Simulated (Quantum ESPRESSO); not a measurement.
## Band-structure run, with input and output: PtSe₂ (part 1 of 2)

The run: band-structure run of PtSe₂ (P-3m1, 3 atoms in the cell). Method and program: Kohn-Sham DFT of a periodic cell, PBE, spin-orbit coupling, PseudoDojo 0.4 FR PBE standard, no spin polarisation (Quantum ESPRESSO 7.5).

The structure derives from an entry of the Crystallography Open Database.

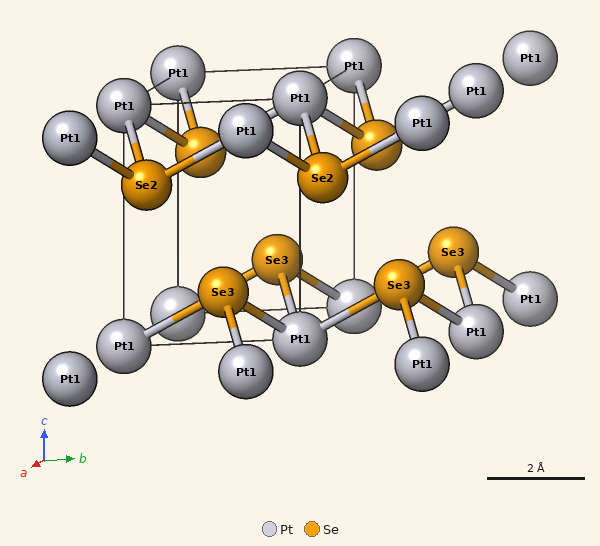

Figure 1. The structure as given in the input (ball-and-stick view of the cell of the calculation, repeated 2 × 2 × 1, seen slightly off an axis; atoms are numbered from 1 in the order of the input).

Input file:
```
&CONTROL
  calculation = 'scf'
  prefix = 'pwscf'
  outdir = './tmp'
  pseudo_dir = './pseudo'
  tprnfor = .true.
  tstress = .true.
  disk_io = 'low'
/
&SYSTEM
  ibrav = 0
  nat = 3
  ntyp = 2
  ecutwfc = 86
  nbnd = 68
  occupations = 'smearing'
  smearing = 'fd'
  degauss = 0.00367493
  noncolin = .true.
  lspinorb = .true.
/
&ELECTRONS
  conv_thr = 6d-10
  electron_maxstep = 120
  mixing_beta = 0.5
/
ATOMIC_SPECIES
Pt   195.0840 Pt.upf
Se    78.9710 Se.upf
CELL_PARAMETERS angstrom
   3.7240000000    0.0000000000    0.0000000000
  -1.8620000000    3.2250786037    0.0000000000
   0.0000000000    0.0000000000    5.0620000000
ATOMIC_POSITIONS crystal
Pt     0.0000000000    0.0000000000    0.0000000000
Se     0.6666666667    0.3333333333    0.7500000000
Se     0.3333333333    0.6666666667    0.2500000000
K_POINTS automatic
7 7 4 0 0 0
```

File bands.in:
```
&CONTROL
  calculation = 'bands'
  prefix = 'pwscf'
  outdir = './tmp'
  pseudo_dir = './pseudo'
  disk_io = 'low'
  verbosity = 'high'
/
&SYSTEM
  ibrav = 0
  nat = 3
  ntyp = 2
  ecutwfc = 86
  nbnd = 68
  occupations = 'smearing'
  smearing = 'fd'
  degauss = 0.00367493
  noncolin = .true.
  lspinorb = .true.
/
&ELECTRONS
  conv_thr = 1d-08
  electron_maxstep = 120
  mixing_beta = 0.5
  diago_full_acc = .true.
/
ATOMIC_SPECIES
Pt   195.0840 Pt.upf
Se    78.9710 Se.upf
CELL_PARAMETERS angstrom
   3.7240000000    0.0000000000    0.0000000000
  -1.8620000000    3.2250786037    0.0000000000
   0.0000000000    0.0000000000    5.0620000000
ATOMIC_POSITIONS crystal
Pt     0.0000000000    0.0000000000    0.0000000000
Se     0.6666666667    0.3333333333    0.7500000000
Se     0.3333333333    0.6666666667    0.2500000000
K_POINTS crystal
60
 0.0000000000  0.0000000000  0.0000000000 1
 0.0714285714  0.0000000000  0.0000000000 1
 0.1428571429  0.0000000000  0.0000000000 1
 0.2142857143  0.0000000000  0.0000000000 1
 0.2857142857  0.0000000000  0.0000000000 1
 0.3571428571  0.0000000000  0.0000000000 1
 0.4285714286  0.0000000000  0.0000000000 1
 0.5000000000  0.0000000000  0.0000000000 1
 0.4583333333  0.0833333333  0.0000000000 1
 0.4166666667  0.1666666667  0.0000000000 1
 0.3750000000  0.2500000000  0.0000000000 1
 0.3333333333  0.3333333333  0.0000000000 1
 0.2962962963  0.2962962963  0.0000000000 1
 0.2592592593  0.2592592593  0.0000000000 1
 0.2222222222  0.2222222222  0.0000000000 1
 0.1851851852  0.1851851852  0.0000000000 1
 0.1481481481  0.1481481481  0.0000000000 1
 0.1111111111  0.1111111111  0.0000000000 1
 0.0740740741  0.0740740741  0.0000000000 1
 0.0370370370  0.0370370370  0.0000000000 1
 0.0000000000  0.0000000000  0.0000000000 1
 0.0000000000  0.0000000000  0.1250000000 1
 0.0000000000  0.0000000000  0.2500000000 1
 0.0000000000  0.0000000000  0.3750000000 1
 0.0000000000  0.0000000000  0.5000000000 1
 0.0625000000  0.0000000000  0.5000000000 1
 0.1250000000  0.0000000000  0.5000000000 1
 0.1875000000  0.0000000000  0.5000000000 1
 0.2500000000  0.0000000000  0.5000000000 1
 0.3125000000  0.0000000000  0.5000000000 1
 0.3750000000  0.0000000000  0.5000000000 1
 0.4375000000  0.0000000000  0.5000000000 1
 0.5000000000  0.0000000000  0.5000000000 1
 0.4583333333  0.0833333333  0.5000000000 1
 0.4166666667  0.1666666667  0.5000000000 1
 0.3750000000  0.2500000000  0.5000000000 1
 0.3333333333  0.3333333333  0.5000000000 1
 0.3000000000  0.3000000000  0.5000000000 1
 0.2666666667  0.2666666667  0.5000000000 1
 0.2333333333  0.2333333333  0.5000000000 1
 0.2000000000  0.2000000000  0.5000000000 1
 0.1666666667  0.1666666667  0.5000000000 1
 0.1333333333  0.1333333333  0.5000000000 1
 0.1000000000  0.1000000000  0.5000000000 1
 0.0666666667  0.0666666667  0.5000000000 1
 0.0333333333  0.0333333333  0.5000000000 1
 0.0000000000  0.0000000000  0.5000000000 1
 0.5000000000  0.0000000000  0.5000000000 1
 0.5000000000  0.0000000000  0.4166666667 1
 0.5000000000  0.0000000000  0.3333333333 1
 0.5000000000  0.0000000000  0.2500000000 1
 0.5000000000  0.0000000000  0.1666666667 1
 0.5000000000  0.0000000000  0.0833333333 1
 0.5000000000  0.0000000000  0.0000000000 1
 0.3333333333  0.3333333333  0.0000000000 1
 0.3333333333  0.3333333333  0.1000000000 1
 0.3333333333  0.3333333333  0.2000000000 1
 0.3333333333  0.3333333333  0.3000000000 1
 0.3333333333  0.3333333333  0.4000000000 1
 0.3333333333  0.3333333333  0.5000000000 1
```

Run on 1 thread of Arm Neoverse V1, 24 GiB of memory available, shared host.

Run as:
```bash
OMP_NUM_THREADS=1 pw.x -in pw.in > pw.out
OMP_NUM_THREADS=1 pw.x -in bands.in > bands.out
```

What the program printed:
```
This program is part of the open-source Quantum ESPRESSO suite
     for quantum simulation of materials; please cite
         "P. Giannozzi et al., J. Phys.:Condens. Matter 21 395502 (2009);
         "P. Giannozzi et al., J. Phys.:Condens. Matter 29 465901 (2017);
         "P. Giannozzi et al., J. Chem. Phys. 152 154105 (2020);
          URL
     in publications or presentations arising from this work. More details at

     Message from routine setup:
     using ibrav=0 with symmetry is DISCOURAGED, use correct ibrav instead

     G-vector sticks info
     --------------------
     sticks:   dense  smooth     PW     G-vecs:    dense   smooth      PW
     Sum        1159    1159    337                44151    44151    6667

     Using Slab Decomposition

     bravais-lattice index     =            0
     lattice parameter (alat)  =       7.0373  a.u.
     unit-cell volume          =     410.2690 (a.u.)^3
     number of atoms/cell      =            3
     number of atomic types    =            2
     number of electrons       =        50.00
     number of Kohn-Sham states=           68
     kinetic-energy cutoff     =      86.0000  Ry
     charge density cutoff     =     344.0000  Ry
     scf convergence threshold =      6.0E-10
     mixing beta               =       0.5000
     number of iterations used =            8  plain     mixing
     Exchange-correlation= PBE
                           (   1   4   3   4   0   0   0)
     Non magnetic calculation with spin-orbit

     celldm(1)=   7.037340  celldm(2)=   0.000000  celldm(3)=   0.000000
     celldm(4)=   0.000000  celldm(5)=   0.000000  celldm(6)=   0.000000

     crystal axes: (cart. coord. in units of alat)
               a(1) = (   1.000000   0.000000   0.000000 )
               a(2) = (  -0.500000   0.866025   0.000000 )
               a(3) = (   0.000000   0.000000   1.359291 )

     reciprocal axes: (cart. coord. in units 2 pi/alat)
               b(1) = (  1.000000  0.577350 -0.000000 )
               b(2) = (  0.000000  1.154701  0.000000 )
               b(3) = (  0.000000 -0.000000  0.735678 )

     PseudoPot. # 1 for Pt read from file:
     Pt.upf
     Pseudo is Norm-conserving + core correction, Zval = 18.0
     Generated using ONCVPSP code by D. R. Hamann
     Using radial grid of 1374 points, 14 beta functions with:
                l(1) =   0
                l(2) =   0
                l(3) =   1
                l(4) =   1
                l(5) =   1
                l(6) =   1
                l(7) =   2
                l(8) =   2
                l(9) =   2
               l(10) =   2
               l(11) =   3
               l(12) =   3
               l(13) =   3
               l(14) =   3

     PseudoPot. # 2 for Se read from file:
     Se.upf
     Pseudo is Norm-conserving + core correction, Zval = 16.0
     Generated using ONCVPSP code by D. R. Hamann
     Using radial grid of 1214 points, 10 beta functions with:
                l(1) =   0
                l(2) =   0
                l(3) =   1
                l(4) =   1
                l(5) =   1
                l(6) =   1
                l(7) =   2
                l(8) =   2
                l(9) =   2
               l(10) =   2

     atomic species   valence    mass     pseudopotential
     Pt               18.00   195.08400     Pt( 1.00)
     Se               16.00    78.97100     Se( 1.00)

     12 Sym. Ops., with inversion, found

   Cartesian axes

     site n.     atom                  positions (alat units)
         1        Pt     tau(   1) = (   0.0000000   0.0000000   0.0000000  )
         2        Se     tau(   2) = (   0.5000000   0.2886751   1.0194683  )
         3        Se     tau(   3) = (  -0.0000000   0.5773503   0.3398228  )

     number of k points=    28  Fermi-Dirac smearing, width (Ry)=  0.0037
                       cart. coord. in units 2pi/alat
        k(    1) = (   0.0000000   0.0000000   0.0000000), wk =   0.0051020
        k(    2) = (   0.0000000   0.0000000   0.1839194), wk =   0.0102041
        k(    3) = (   0.0000000   0.0000000  -0.3678388), wk =   0.0051020
        k(    4) = (   0.0000000   0.1649572   0.0000000), wk =   0.0306122
        k(    5) = (   0.0000000   0.1649572   0.1839194), wk =   0.0306122
        k(    6) = (   0.0000000   0.1649572  -0.3678388), wk =   0.0306122
        k(    7) = (   0.0000000   0.3299144   0.0000000), wk =   0.0306122
        k(    8) = (   0.0000000   0.3299144   0.1839194), wk =   0.0306122
        k(    9) = (   0.0000000   0.3299144  -0.3678388), wk =   0.0306122
        k(   10) = (   0.0000000   0.4948717   0.0000000), wk =   0.0306122
        k(   11) = (   0.0000000   0.4948717   0.1839194), wk =   0.0306122
        k(   12) = (   0.0000000   0.4948717  -0.3678388), wk =   0.0306122
        k(   13) = (   0.1428571   0.2474358   0.0000000), wk =   0.0306122
        k(   14) = (   0.1428571   0.2474358   0.1839194), wk =   0.0612245
        k(   15) = (   0.1428571   0.2474358  -0.3678388), wk =   0.0306122
        k(   16) = (   0.1428571   0.4123930   0.0000000), wk =   0.0612245
        k(   17) = (   0.1428571   0.4123930   0.1839194), wk =   0.0612245
        k(   18) = (   0.1428571   0.4123930  -0.3678388), wk =   0.0612245
        k(   19) = (   0.1428571   0.5773503   0.0000000), wk =   0.0306122
        k(   20) = (   0.1428571   0.5773503   0.1839194), wk =   0.0612245
        k(   21) = (   0.1428571   0.5773503  -0.3678388), wk =   0.0306122
        k(   22) = (   0.2857143   0.4948717   0.0000000), wk =   0.0306122
        k(   23) = (   0.2857143   0.4948717   0.1839194), wk =   0.0612245
        k(   24) = (   0.2857143   0.4948717  -0.3678388), wk =   0.0306122
        k(   25) = (   0.0000000   0.1649572  -0.1839194), wk =   0.0306122
        k(   26) = (   0.0000000   0.3299144  -0.1839194), wk =   0.0306122
        k(   27) = (   0.0000000   0.4948717  -0.1839194), wk =   0.0306122
        k(   28) = (  -0.1428571   0.4123930  -0.1839194), wk =   0.0612245

     Dense  grid:    44151 G-vectors     FFT dimensions: (  45,  45,  60)

     Initial potential from superposition of free atoms

     starting charge      49.9997, renormalised to      50.0000
     Starting wfcs are   56 randomized atomic wfcs +   12 random wfcs

     Self-consistent Calculation

     iteration #  1     ecut=    86.00 Ry     beta= 0.50
     Davidson diagonalization with overlap
     ethr =  1.00E-02,  avg # of iterations =  5.9

     Threshold (ethr) on eigenvalues was too large:
     Diagonalizing with lowered threshold

     Davidson diagonalization with overlap
     ethr =  6.12E-04,  avg # of iterations =  1.4

     total energy              =    -746.42739315 Ry
     estimated scf accuracy    <       0.30384471 Ry

     iteration #  2     ecut=    86.00 Ry     beta= 0.50
     Davidson diagonalization with overlap
     ethr =  6.08E-04,  avg # of iterations =  2.0

     total energy              =    -746.47926267 Ry
     estimated scf accuracy    <       0.54558571 Ry

     iteration #  3     ecut=    86.00 Ry     beta= 0.50
     Davidson diagonalization with overlap
     ethr =  6.08E-04,  avg # of iterations =  2.2

     total energy              =    -746.56268426 Ry
     estimated scf accuracy    <       0.00461196 Ry

     iteration #  4     ecut=    86.00 Ry     beta= 0.50
     Davidson diagonalization with overlap
     ethr =  9.22E-06,  avg # of iterations =  6.8

     total energy              =    -746.56303768 Ry
     estimated scf accuracy    <       0.00070905 Ry

     iteration #  5     ecut=    86.00 Ry     beta= 0.50
     Davidson diagonalization with overlap
     ethr =  1.42E-06,  avg # of iterations =  2.4

     total energy              =    -746.56308376 Ry
     estimated scf accuracy    <       0.00002493 Ry

     iteration #  6     ecut=    86.00 Ry     beta= 0.50
     Davidson diagonalization with overlap
     ethr =  4.99E-08,  avg # of iterations =  2.6

     total energy              =    -746.56309014 Ry
     estimated scf accuracy    <       0.00000395 Ry

     iteration #  7     ecut=    86.00 Ry     beta= 0.50
     Davidson diagonalization with overlap
     ethr =  7.89E-09,  avg # of iterations =  2.1

     total energy              =    -746.56309092 Ry
     estimated scf accuracy    <       0.00000007 Ry

     iteration #  8     ecut=    86.00 Ry     beta= 0.50
     Davidson diagonalization with overlap
     ethr =  1.40E-10,  avg # of iterations =  4.0

     total energy              =    -746.56309094 Ry
     estimated scf accuracy    <          8.1E-09 Ry

     iteration #  9     ecut=    86.00 Ry     beta= 0.50
     Davidson diagonalization with overlap
     ethr =  1.61E-11,  avg # of iterations =  2.1

     End of self-consistent calculation

          k = 0.0000 0.0000 0.0000 (  5555 PWs)   bands (ev):

   -85.6233 -85.6233 -50.9075 -50.9075 -36.0000 -36.0000 -35.9338 -35.9338
   -35.2952 -35.2952 -35.2804 -35.2804 -35.2672 -35.2672 -35.2581 -35.2581
   -34.4070 -34.4070 -34.4040 -34.4040 -34.3840 -34.3840 -34.3747 -34.3747
   -34.3706 -34.3706 -34.3691 -34.3691  -1.8995  -1.8995   0.9256   0.9256
     6.5801   6.5801   7.0627   7.0627   7.3854   7.3854   9.5859   9.5859
     9.8766   9.8766  11.3539  11.3539  12.4246  12.4246  12.9794  12.9794
    14.2667  14.2667  15.2431  15.2431  15.3511  15.3511  17.3715  17.3715
    18.0286  18.0286  20.6985  20.6985  21.3766  21.3766  25.6243  25.6243
    25.6476  25.6476  26.0132  26.0132

          k = 0.0000 0.0000 0.1839 (  5536 PWs)   bands (ev):

   -85.6233 -85.6233 -50.9075 -50.9075 -36.0000 -36.0000 -35.9338 -35.9338
   -35.2951 -35.2951 -35.2805 -35.2805 -35.2668 -35.2668 -35.2585 -35.2585
   -34.4070 -34.4070 -34.4040 -34.4040 -34.3834 -34.3834 -34.3753 -34.3753
   -34.3705 -34.3705 -34.3693 -34.3693  -1.6775  -1.6775   0.4205   0.4205
     7.0856   7.0856   7.2624   7.2624   7.4769   7.4769   9.6129   9.6129
     9.8572   9.8572  11.2528  11.2528  12.2185  12.2185  12.7288  12.7288
    13.1020  13.1020  15.6787  15.6787  15.7442  15.7442  17.8203  17.8203
    19.1867  19.1867  20.4647  20.4647  21.1966  21.1966  24.1251  24.1253
    24.3380  24.3381  24.4693  24.4693

          k = 0.0000 0.0000-0.3678 (  5500 PWs)   bands (ev):

   -85.6233 -85.6233 -50.9075 -50.9075 -36.0000 -36.0000 -35.9338 -35.9338
   -35.2950 -35.2950 -35.2806 -35.2806 -35.2664 -35.2664 -35.2589 -35.2589
   -34.4070 -34.4070 -34.4040 -34.4040 -34.3827 -34.3827 -34.3760 -34.3760
   -34.3702 -34.3702 -34.3696 -34.3696  -1.3268  -1.3268  -0.1707  -0.1707
     7.1089   7.1089   7.4061   7.4061   8.2711   8.2711   9.7361   9.7361
     9.8389   9.8389  10.8246  10.8246  12.1015  12.1015  12.1521  12.1521
    12.5224  12.5224  16.1085  16.1085  16.1718  16.1718  18.4404  18.4404
    20.1597  20.1597  20.1953  20.1953  20.9495  20.9495  22.8707  22.8707
    23.3903  23.3903  23.7018  23.7018

          k = 0.0000 0.1650 0.0000 (  5556 PWs)   bands (ev):

   -85.6233 -85.6233 -50.9078 -50.9078 -36.0004 -36.0004 -35.9345 -35.9345
   -35.2942 -35.2942 -35.2834 -35.2834 -35.2654 -35.2654 -35.2590 -35.2590
   -34.4067 -34.4067 -34.4042 -34.4042 -34.3834 -34.3834 -34.3761 -34.3761
   -34.3699 -34.3699 -34.3691 -34.3691  -1.6720  -1.6720   0.8230   0.8230
     6.8378   6.8378   7.2133   7.2133   7.5435   7.5435   9.3289   9.3289
     9.6721   9.6721  10.8377  10.8377  12.0336  12.0336  12.5878  12.5878
    13.6058  13.6058  15.1018  15.1018  15.3977  15.3977  18.5387  18.5387
    19.1353  19.1353  20.5460  20.5460  21.7860  21.7860  23.3155  23.3155
    24.0422  24.0422  24.3423  24.3423

          k = 0.0000 0.1650 0.1839 (  5532 PWs)   bands (ev):

   -85.6233 -85.6233 -50.9078 -50.9078 -36.0004 -36.0004 -35.9345 -35.9345
   -35.2941 -35.2941 -35.2835 -35.2835 -35.2651 -35.2651 -35.2592 -35.2592
   -34.4067 -34.4067 -34.4042 -34.4042 -34.3830 -34.3830 -34.3766 -34.3766
   -34.3699 -34.3699 -34.3691 -34.3691  -1.4616  -1.4616   0.4082   0.4082
     6.9250   6.9250   7.3521   7.3521   7.8603   7.8603   9.2957   9.2957
     9.6377   9.6377  10.7653  10.7653  11.9038  11.9038  12.6990  12.6990
    13.7977  13.7977  14.8971  14.8971  14.9937  14.9937  18.4504  18.4504
    19.1504  19.1504  21.2847  21.2847  22.0423  22.0423  22.3727  22.3727
    23.9525  23.9525  24.8191  24.8191

          k = 0.0000 0.1650-0.3678 (  5536 PWs)   bands (ev):

   -85.6233 -85.6233 -50.9078 -50.9078 -36.0004 -36.0004 -35.9345 -35.9345
   -35.2940 -35.2940 -35.2836 -35.2836 -35.2647 -35.2647 -35.2596 -35.2596
   -34.4067 -34.4067 -34.4043 -34.4043 -34.3823 -34.3823 -34.3773 -34.3773
   -34.3696 -34.3696 -34.3693 -34.3693  -1.1102  -1.1102  -0.1377  -0.1377
     7.0230   7.0230   7.4258   7.4258   8.3315   8.3315   9.3183   9.3183
     9.6663   9.6663  10.8432  10.8432  11.4919  11.4919  12.3984  12.3984
    13.3623  13.3623  14.7864  14.7864  15.5488  15.5488  18.7580  18.7580
    19.8948  19.8948  21.1642  21.1642  21.5658  21.5658  21.9144  21.9144
    23.9195  23.9195  24.4031  24.4031

          k = 0.0000 0.3299 0.0000 (  5518 PWs)   bands (ev):

   -85.6232 -85.6232 -50.9084 -50.9084 -36.0014 -36.0014 -35.9362 -35.9362
   -35.2925 -35.2925 -35.2879 -35.2879 -35.2641 -35.2641 -35.2598 -35.2598
   -34.4063 -34.4063 -34.4043 -34.4043 -34.3824 -34.3824 -34.3786 -34.3786
   -34.3695 -34.3695 -34.3685 -34.3685  -1.0635  -1.0635   0.5718   0.5718
     7.2700   7.2700   7.7086   7.7086   7.8766   7.8766   8.3501   8.3501
     9.5186   9.5186  10.2264  10.2264  11.3843  11.3843  11.8245  11.8245
    12.3272  12.3272  15.0642  15.0642  15.7539  15.7539  18.4910  18.4910
    20.3097  20.3097  21.5176  21.5176  21.9810  21.9810  22.1784  22.1784
    23.7215  23.7215  24.4895  24.4895

          k = 0.0000 0.3299 0.1839 (  5541 PWs)   bands (ev):
```

Timing: the PBE band structure with spin-orbit coupling behind this (3 atoms in its input) took 20 min of wall time on one thread of Arm Neoverse V1. The machine was shared with other jobs.
